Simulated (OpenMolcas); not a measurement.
**Cr³⁺: multiconfigurational calculation**

- system: Cr³⁺, among 5 point charges of −1.5 e at 1.84 Å, trigonal bipyramid (D3h), axial distortion 1.17, whose field is part of the energies.
- method: state-averaged CASSCF, active space 3 electrons in the shell 3d, basis ANO-RCC-VDZP, DKH2 scalar Hamiltonian, spin-orbit coupling by RASSI with atomic mean-field integrals (OpenMolcas)

## Key numbers

| quantity | value |
| --- | --- |
| outcome | converged |
| energy of the lowest spin-free term | −1053.86984 hartree |
| energy of the lowest spin-orbit level | −1053.87136 hartree |
| largest spread among components of a term | 0.0 cm⁻¹ |
| hardware | 1 CPU thread, shared host |
| wall time | 8.9 s |

## Remarks

Without dynamic correlation the splittings between terms come out too large, often by 20 to 50 %. To bear in mind: point charges lack covalency, field too small at true ligand charges.

## Input
```
&GATEWAY
Coord
1

Cr 0.0 0.0 0.0
Basis=ANO-RCC-VDZP
Group=NoSym
NoMove
AngMom=0.0 0.0 0.0
AMFI
XField
5 Angstrom 0
1.840000 0.000000 0.000000 -1.500000
-0.920000 1.593487 0.000000 -1.500000
-0.920000 -1.593487 0.000000 -1.500000
0.000000 0.000000 2.152800 -1.500000
0.000000 0.000000 -2.152800 -1.500000
&SEWARD
&RASSCF
FileOrb=start.orb
Symmetry=1
Spin=4
nActEl=3 0 0
Inactive=9
Ras2=5
CIRoot=10 10 1
SDav=10
CIMx=300
Iter=120 100
PrWF=0.3
OrbListing=Nothing
MaxOrb=0
>>> COPY $Project.JobIph JOB001
&RASSCF
FileOrb=start.orb
Symmetry=1
Spin=2
nActEl=3 0 0
Inactive=9
Ras2=5
CIRoot=40 40 1
SDav=40
CIMx=300
Iter=120 100
PrWF=0.3
OrbListing=Nothing
MaxOrb=0
>>> COPY $Project.JobIph JOB002
&RASSI
NrOfJobIphs=2 10 40
1 2 3 4 5 6 7 8 9 10
1 2 3 4 5 6 7 8 9 10 11 12 13 14 15 16 17 18 19 20 21 22 23 24 25 26 27
28 29 30 31 32 33 34 35 36 37 38 39 40
IphNames
JOB001
JOB002
EJob
SpinOrbit
DIPRint=1.0
SOCoupling=1000.0
Subsets=2
Property=9
'ANGMOM' 1 'ANGMOM' 2 'ANGMOM' 3 'MLTPL  1' 1 'MLTPL  1' 2 'MLTPL  1' 3
'AMFI' 1 'AMFI' 2 'AMFI' 3
SOProperty=3
'ANGMOM' 1 'ANGMOM' 2 'ANGMOM' 3
```

The file start.orb holds starting orbitals from an earlier step. A driver script formed the levels outside the program, from RASSI's spin-orbit matrix and the active-space energies, averaged over the components of each term or state.

Command:
```bash
OMP_NUM_THREADS=1 MOLCAS_MEM=1689 MOLCAS_PROJECT=a pymolcas a.inp > a.log  # once for each step of the input, in one work folder
```

## Log (extracts)
```
--- SEWARD ---
Basis set label: CR.ANO-RCC...5S4P2D1F.

      Electronic valence basis set:
      ------------------
      Associated Effective Charge  24.000000 au
      Associated Actual Charge     24.000000 au
      Nuclear Model: Point charge

      Shell  nPrim  nBasis  Cartesian Spherical Contaminant
         s      21       5        X
         p      15       4        X
         d      10       2                 X
         f       6       1                 X
                  Relativistic Douglas-Kroll-Hess integrals:
                    - DKH order of Hamiltonian: 2
                    - DKH order of Properties : 0
                  Atomic mean-field integrals
--- RASSCF ---
Wave function specifications:
      -----------------------------

      Number of closed shell electrons          18
      Number of electrons in active shells       3
      Max number of holes in RAS1 space          0
      Max nr of electrons in RAS3 space          0
      Number of inactive orbitals                9
      Number of active orbitals                  5
      Number of secondary orbitals              20
      Spin quantum number                      1.5
      State symmetry                             1
Orbital specifications:
      -----------------------

      Symmetry species                           1
                                                 a
      Frozen orbitals                            0
      Inactive orbitals                          9
      Active orbitals                            5
      RAS1 orbitals                              0
      RAS2 orbitals                              5
      RAS3 orbitals                              0
      Secondary orbitals                        20
      Deleted orbitals                           0
      Number of basis functions                 34
      Number of CSFs                            10
      Number of root(s) required                10
      Iter CI   SX   CI       RASSCF       Energy    max ROT     max BLB   max BLB  Level Ln srch  Step   QN
          iter iter root      energy       change     param      element    value   shift minimum  type update
 Nr of preliminary CI iterations:   1
      Total energies have been shifted. Add                -1000.00 au
        1   1    7    0   -53.59055092    0.00E+00  -2.23E-01*   7  20 1 -3.83E-01*  0.07   0.00    SX    NO
        2   1    8    0   -53.81365872   -2.23E-01* -4.83E-02    9  22 1  2.12E-01*  0.37   0.00    SX    NO
        3   1    7    0   -53.83375215   -2.01E-02* -2.27E-02    7  20 1 -4.32E-02*  0.26   0.00    SX    NO
        4   1    7    0   -53.83566772   -1.92E-03* -7.26E-03    9  22 1  2.23E-02*  0.30   0.00    SX    NO
        5   1    6    0   -53.83594957   -2.82E-04* -2.19E-03    7  20 1 -7.20E-03*  0.28   0.73    QN   YES
        6   1    5    0   -53.83599425   -4.47E-05*  7.43E-05    7  14 1  1.81E-04*  0.29   1.01    QN   YES
        7   1    5    0   -53.83599431   -6.44E-08*  2.58E-05    7  14 1  6.73E-05   0.29   1.34    QN   YES
        8   1    4    0   -53.83599432   -5.72E-09  -2.82E-06    7  14 1  8.41E-06   0.29   1.04    QN   YES
      Convergence after  8 iterations
        9   1    4    0   -53.83599432   -8.44E-11  -2.82E-06    8  10 1 -1.93E-06   0.29   1.04    QN   YES
      Natural orbitals and occupation numbers for root  1
      sym 1:   1.000000   1.000000   1.000000   0.000000  -0.000000
      Natural orbitals and occupation numbers for root  2
      sym 1:   0.000000   1.000000   0.000000   1.000000   1.000000
      Natural orbitals and occupation numbers for root  3
      sym 1:   1.000000   0.293686   0.706314   0.706314   0.293686
::    RASSCF root number  1 Total energy:  -1053.86984288
::    RASSCF root number  2 Total energy:  -1053.86984287
::    RASSCF root number  3 Total energy:  -1053.85754253
::    RASSCF root number  4 Total energy:  -1053.85754253
::    RASSCF root number  5 Total energy:  -1053.85650661
::    RASSCF root number  6 Total energy:  -1053.85649975
::    RASSCF root number  7 Total energy:  -1053.85105889
::    RASSCF root number  8 Total energy:  -1053.78322611
::    RASSCF root number  9 Total energy:  -1053.77894050
::    RASSCF root number 10 Total energy:  -1053.77894050
--- RASSCF ---
Wave function specifications:
      -----------------------------

      Number of closed shell electrons          18
      Number of electrons in active shells       3
      Max number of holes in RAS1 space          0
      Max nr of electrons in RAS3 space          0
      Number of inactive orbitals                9
      Number of active orbitals                  5
      Number of secondary orbitals              20
      Spin quantum number                      0.5
      State symmetry                             1
Orbital specifications:
      -----------------------

      Symmetry species                           1
                                                 a
      Frozen orbitals                            0
      Inactive orbitals                          9
      Active orbitals                            5
      RAS1 orbitals                              0
      RAS2 orbitals                              5
      RAS3 orbitals                              0
      Secondary orbitals                        20
      Deleted orbitals                           0
      Number of basis functions                 34
      Number of CSFs                            40
      Number of root(s) required                40
      Iter CI   SX   CI       RASSCF       Energy    max ROT     max BLB   max BLB  Level Ln srch  Step   QN
          iter iter root      energy       change     param      element    value   shift minimum  type update
 Nr of preliminary CI iterations:   1
      Total energies have been shifted. Add                -1000.00 au
        1   1    6    0   -53.72102036    0.00E+00  -1.66E-02   11  24 1 -1.33E-02*  0.28   0.00    SX    NO
        2   1    7    0   -53.72207393   -1.05E-03*  2.10E-03    9  20 1 -1.47E-02*  0.26   0.00    SX    NO
        3   1    6    0   -53.72216606   -9.21E-05*  1.81E-03    7  22 1  2.63E-03*  0.27   0.00    SX    NO
        4   1    6    0   -53.72217709   -1.10E-05*  4.86E-04    8  21 1 -1.71E-03*  0.27   0.00    SX    NO
        5   1    6    0   -53.72217861   -1.52E-06* -1.74E-04    7  22 1  5.24E-04*  0.27   0.73    QN   YES
        6   1    4    0   -53.72217888   -2.66E-07*  1.02E-05    6  16 1 -2.20E-05   0.27   1.01    QN   YES
        7   1    3    0   -53.72217888   -1.01E-09   2.15E-06    6  16 1 -6.02E-06   0.27   1.26    QN   YES
      Convergence after  7 iterations
        8   1    3    0   -53.72217888   -4.93E-11   2.15E-06    8  10 1  4.12E-07   0.27   1.26    QN   YES
      Natural orbitals and occupation numbers for root  1
      sym 1:   0.427379   0.427377   0.382111   0.881567   0.881567
      Natural orbitals and occupation numbers for root  2
      sym 1:   0.401514   0.449683   0.209318   1.144423   0.795061
      Natural orbitals and occupation numbers for root  3
      sym 1:   0.403640   0.447967   0.208908   1.144423   0.795062
::    RASSCF root number  1 Total energy:  -1053.78532534
::    RASSCF root number  2 Total energy:  -1053.78499073
::    RASSCF root number  3 Total energy:  -1053.78499073
::    RASSCF root number  4 Total energy:  -1053.78475134
::    RASSCF root number  5 Total energy:  -1053.78475134
::    RASSCF root number  6 Total energy:  -1053.78278882
::    RASSCF root number  7 Total energy:  -1053.78278881
::    RASSCF root number  8 Total energy:  -1053.77663585
::    RASSCF root number  9 Total energy:  -1053.77642625
::    RASSCF root number 10 Total energy:  -1053.76378147
::    RASSCF root number 11 Total energy:  -1053.76094719
::    RASSCF root number 12 Total energy:  -1053.76094719
::    RASSCF root number 13 Total energy:  -1053.75893366
::    RASSCF root number 14 Total energy:  -1053.75893366
::    RASSCF root number 15 Total energy:  -1053.75277470
::    RASSCF root number 16 Total energy:  -1053.75277470
::    RASSCF root number 17 Total energy:  -1053.75143429
::    RASSCF root number 18 Total energy:  -1053.75132166
::    RASSCF root number 19 Total energy:  -1053.75049547
::    RASSCF root number 20 Total energy:  -1053.75049547
::    RASSCF root number 21 Total energy:  -1053.74961000
::    RASSCF root number 22 Total energy:  -1053.74519893
::    RASSCF root number 23 Total energy:  -1053.74519893
::    RASSCF root number 24 Total energy:  -1053.74302292
::    RASSCF root number 25 Total energy:  -1053.74302292
::    RASSCF root number 26 Total energy:  -1053.73954788
::    RASSCF root number 27 Total energy:  -1053.73763255
::    RASSCF root number 28 Total energy:  -1053.73763255
::    RASSCF root number 29 Total energy:  -1053.67887923
::    RASSCF root number 30 Total energy:  -1053.67887923
--- RASSI ---
SPIN-FREE ENERGIES:
  (Shifted by EMIN (a.u.) =      -1053.8698428752)

 SF State       Relative EMIN(au)   Rel lowest level(eV)    D:o, cm**(-1)      L_eff

     1             0.0000000000        0.0000000000              0.0000         3.0
     2             0.0000000041        0.0000001118              0.0009         3.0
     3             0.0123003413        0.3347093367           2699.6129         3.0
     4             0.0123003423        0.3347093663           2699.6131         3.0
     5             0.0133362607        0.3628981396           2926.9709         3.0
     6             0.0133431223        0.3630848536           2928.4768         3.0
     7             0.0187839852        0.5111382770           4122.6082         3.0
    11             0.0845175389        2.2998393961          18549.4557         3.9
    12             0.0848521436        2.3089444543          18622.8929         4.0
    13             0.0848521436        2.3089444543          18622.8929         4.0
    14             0.0850915400        2.3154587606          18675.4344         4.1
    15             0.0850915400        2.3154587606          18675.4344         4.1
     8             0.0866167619        2.3569621648          19010.1819         1.1
    16             0.0870540596        2.3688616411          19106.1576         4.0
    17             0.0870540625        2.3688617200          19106.1583         4.0
     9             0.0909023749        2.4735796352          19950.7652         1.0
    10             0.0909023770        2.4735796924          19950.7657         1.0
    18             0.0932070217        2.5362922678          20456.5767         4.0
    19             0.0934166205        2.5419957428          20502.5784         4.0
    20             0.1060614003        2.8860777296          23277.7867         4.1
    21             0.1088956898        2.9632026745          23899.8414         3.9
    22             0.1088956898        2.9632026745          23899.8414         3.9
    23             0.1109092180        3.0179935700          24341.7597         4.4
    24             0.1109092201        3.0179936251          24341.7602         4.4
    25             0.1170681729        3.1855872699          25693.4941         5.0
    26             0.1170681729        3.1855872699          25693.4941         5.0
    27             0.1184085830        3.2220616874          25987.6801         5.0
    28             0.1185212174        3.2251266250          26012.4005         5.0
    29             0.1193474085        3.2476084302          26193.7285         2.7
    30             0.1193474085        3.2476084302          26193.7285         2.7
    31             0.1202328706        3.2717030821          26388.0650         2.9
    32             0.1246439423        3.3917344577          27356.1833         4.9
    33             0.1246439423        3.3917344577          27356.1833         4.9
    34             0.1268199559        3.4509468039          27833.7631         2.5
    35             0.1268199573        3.4509468419          27833.7634         2.5
    36             0.1302949986        3.5455075331          28596.4468         2.1
    37             0.1322103251        3.5976262227          29016.8124         3.1
    38             0.1322103275        3.5976262868          29016.8129         3.1
    39             0.1909636494        5.1963856219          41911.6765         3.0
    40             0.1909636494        5.1963856219          41911.6765         3.0
Eigenvalues of complex Hamiltonian:
   -----------------------------------
  (Shifted by EMIN (a.u.) =      -1053.8698428752)

 SO State       Relative EMIN(au)   Rel lowest level(eV)    D:o, cm**(-1)     J-value

     1            -0.0015144547        0.0000000000              0.0000         2.5
     2            -0.0015144547        0.0000000000              0.0000         2.5
     3            -0.0007320465        0.0212904097            171.7187         2.6
     4            -0.0007320465        0.0212904097            171.7187         2.6
     5             0.0001928186        0.0464572724            374.7032         2.6
     6             0.0001928186        0.0464572724            374.7032         2.6
     7             0.0012481113        0.0751732485            606.3131         2.5
     8             0.0012481113        0.0751732485            606.3131         2.5
     9             0.0111998747        0.3459745272           2790.4728         2.6
    10             0.0111998747        0.3459745272           2790.4728         2.6
    11             0.0113304931        0.3495288359           2819.1402         1.8
    12             0.0113304931        0.3495288359           2819.1402         1.8
    13             0.0119534190        0.3664795115           2955.8566         3.3
    14             0.0119534190        0.3664795115           2955.8566         3.3
    15             0.0123662887        0.3777142696           3046.4710         3.2
    16             0.0123662887        0.3777142696           3046.4710         3.2
    17             0.0127071044        0.3869883374           3121.2714         2.3
    18             0.0127071044        0.3869883374           3121.2714         2.3
    19             0.0130928722        0.3974856136           3205.9377         3.2
    20             0.0130928722        0.3974856136           3205.9377         3.2
    21             0.0140539853        0.4236388316           3416.8776         2.2
    22             0.0140539853        0.4236388316           3416.8776         2.2
    23             0.0153052292        0.4576869151           3691.4939         1.7
    24             0.0153052292        0.4576869151           3691.4939         1.7
    25             0.0190210431        0.5587993603           4507.0208         3.5
    26             0.0190210431        0.5587993603           4507.0208         3.5
    27             0.0192992998        0.5663711104           4568.0911         4.0
    28             0.0192992998        0.5663711104           4568.0911         4.0
    29             0.0836159851        2.3165172781          18683.9719         3.5
    30             0.0836159851        2.3165172781          18683.9719         3.5
    31             0.0839175192        2.3247224381          18750.1510         1.9
    32             0.0839175192        2.3247224381          18750.1510         1.9
    33             0.0841920902        2.3321938948          18810.4123         3.7
    34             0.0841920902        2.3321938948          18810.4123         3.7
    35             0.0859524047        2.3800944936          19196.7567         4.0
    36             0.0859524047        2.3800944936          19196.7567         4.0
    37             0.0862041639        2.3869452115          19252.0115         1.9
    38             0.0862041639        2.3869452115          19252.0115         1.9
    39             0.0863711050        2.3914879103          19288.6508         1.5
    40             0.0863711050        2.3914879103          19288.6508         1.5
    41             0.0864354740        2.3932394802          19302.7782         2.2
Weights of the five most important spin-orbit-free states for each spin-orbit state.

 SO State  Total energy (au)           Spin-free states, spin, and weights
 -------------------------------------------------------------------------------------------------------
    1        -0.001514       1 1.5  0.4955    2 1.5  0.4954    3 1.5  0.0043    4 1.5  0.0043   34 0.5  0.0001
    2        -0.001514       1 1.5  0.4955    2 1.5  0.4954    3 1.5  0.0043    4 1.5  0.0043   34 0.5  0.0001
    3        -0.000732       1 1.5  0.4906    2 1.5  0.4905    3 1.5  0.0059    4 1.5  0.0059    5 1.5  0.0033
    4        -0.000732       1 1.5  0.4906    2 1.5  0.4905    3 1.5  0.0059    4 1.5  0.0059    5 1.5  0.0033
    5         0.000193       2 1.5  0.4913    1 1.5  0.4912    3 1.5  0.0046    4 1.5  0.0046    5 1.5  0.0040
    6         0.000193       2 1.5  0.4913    1 1.5  0.4912    3 1.5  0.0046    4 1.5  0.0046    5 1.5  0.0040
    7         0.001248       2 1.5  0.4970    1 1.5  0.4970    5 1.5  0.0028    6 1.5  0.0028   18 0.5  0.0002
    8         0.001248       2 1.5  0.4970    1 1.5  0.4970    5 1.5  0.0028    6 1.5  0.0028   18 0.5  0.0002
    9         0.011200       3 1.5  0.4696    4 1.5  0.4696    7 1.5  0.0585    1 1.5  0.0009    2 1.5  0.0009
   10         0.011200       3 1.5  0.4696    4 1.5  0.4696    7 1.5  0.0585    1 1.5  0.0009    2 1.5  0.0009
   11         0.011330       5 1.5  0.4928    6 1.5  0.4911    4 1.5  0.0052    3 1.5  0.0052    1 1.5  0.0025
   12         0.011330       5 1.5  0.4928    6 1.5  0.4911    4 1.5  0.0052    3 1.5  0.0052    1 1.5  0.0025
```

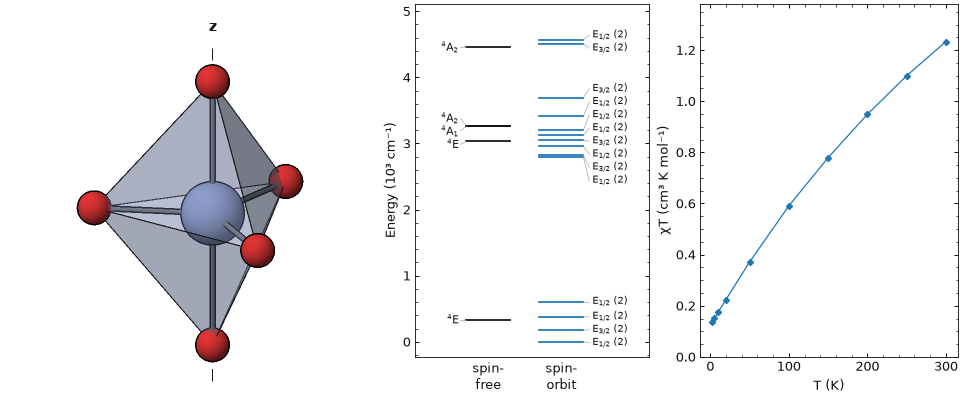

Cr³⁺ (3d³) among 5 point charges of −1.5 e at 1.84 Å, arranged as: trigonal bipyramid (D3h), axial distortion 1.17, with its levels and susceptibility. Labels give the representation in O, Td, D4 or D3 as the site allows (double group for half-integer spin) where it could be assigned and, in brackets, the degeneracy; spin-free states, where drawn, share the zero of the spin-orbit levels. Powder susceptibility by Van Vleck's formula. The ground level is E₁/₂, a Kramers doublet, 100 % from states of spin multiplicity 4. Its principal g values are 0.01, 0.01 and 2.01, easy-axis. The next level lies at 172 cm⁻¹ (E₃/₂). The lowest spin-free state is ⁴E, from the free-ion F term; of the same spin there follow at 2,700 cm⁻¹ (⁴E), 2,930 cm⁻¹ (⁴A₁) and 2,930 cm⁻¹ (⁴A₂) above it. χT is 0.136 cm³ K mol⁻¹ at 2 K and 1.23 at 300 K, an effective moment of 3.14 μB.
